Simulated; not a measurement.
System: ZrPbO$_{3}$.

```cif
data_structure
_symmetry_space_group_name_H-M 'P 1'
_symmetry_Int_Tables_number 1
_cell_length_a 4.1155
_cell_length_b 5.8614
_cell_length_c 5.9951
_cell_angle_alpha 90.000
_cell_angle_beta 90.000
_cell_angle_gamma 90.000
_cell_volume 144.62
loop_
_atom_site_label
_atom_site_type_symbol
_atom_site_fract_x
_atom_site_fract_y
_atom_site_fract_z
_atom_site_occupancy
Zr1 Zr 0.50000 0.50000 0.00768 1
Zr2 Zr 0.50000 0.00000 0.50768 1
Pb1 Pb 0.00000 0.50000 0.45021 1
Pb2 Pb 0.00000 0.00000 0.95021 1
O1 O 0.50000 0.26627 0.29559 1
O2 O 0.50000 0.76627 0.79559 1
O3 O 0.50000 0.73373 0.29559 1
O4 O 0.50000 0.23373 0.79559 1
O5 O 0.00000 0.50000 0.05792 1
O6 O 0.00000 0.00000 0.55792 1
```

Space group Amm2.

The calculation used DFT PBEsol, scalar-relativistic, plane waves, PAW.

### What will maps of the valence pseudo-density and electron localisation function show?

Pb–O (2.35 Å): ρ at the midpoint is about 0.43 e/Å³; the ELF peaks at about 0.80 in the valence shell of O, 0.6 Å from its nucleus, and drops to about 0.20 between the two atoms.

### Does the calculation make it a metal, or give it a gap?

It is gapped, with a Kohn–Sham gap of 2.6 eV on the k-point mesh, an upper bound to the gap of this method.

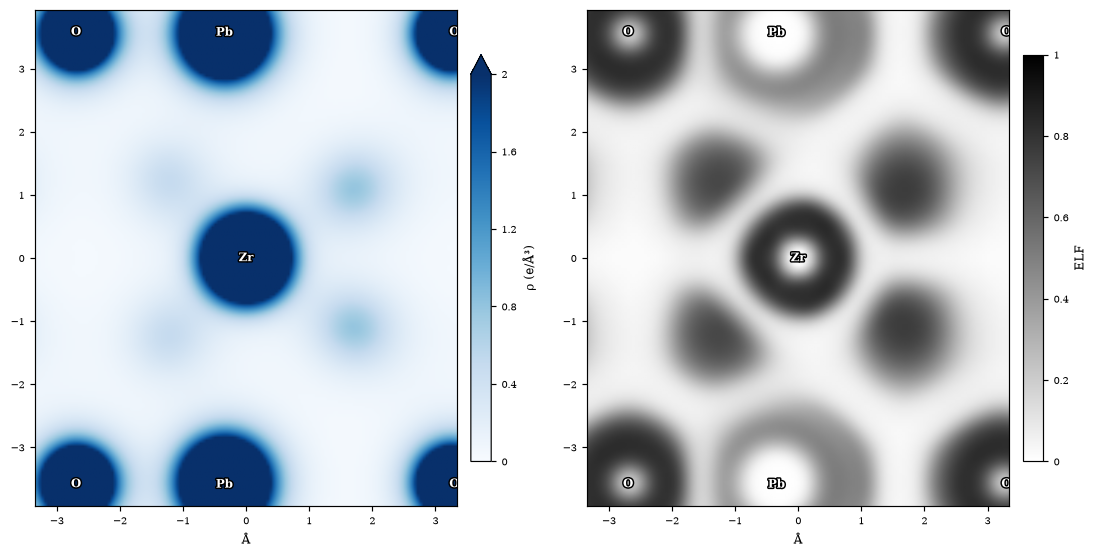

Computed valence pseudo-density and electron localisation function on the (110) plane of the conventional cell, in this order. Atoms just off the plane (O, 0.8 Å away) can leave unmarked features too.

The density is the valence pseudo-density of a PAW calculation; it isn't the true density close to the nuclei.

Time and hardware: the PBEsol cell relaxation behind this (5 atoms in its input) took 40 s (wall time) on 2 threads of Arm Neoverse V2, with a peak memory of 0.4 GiB. Command: `dft run input.yaml --threads 2 --pin off --max-ram 7168MiB --backend cpu --events-out ev --progress --plain --runs-dir out`. The host was shared, and the program was a development build.
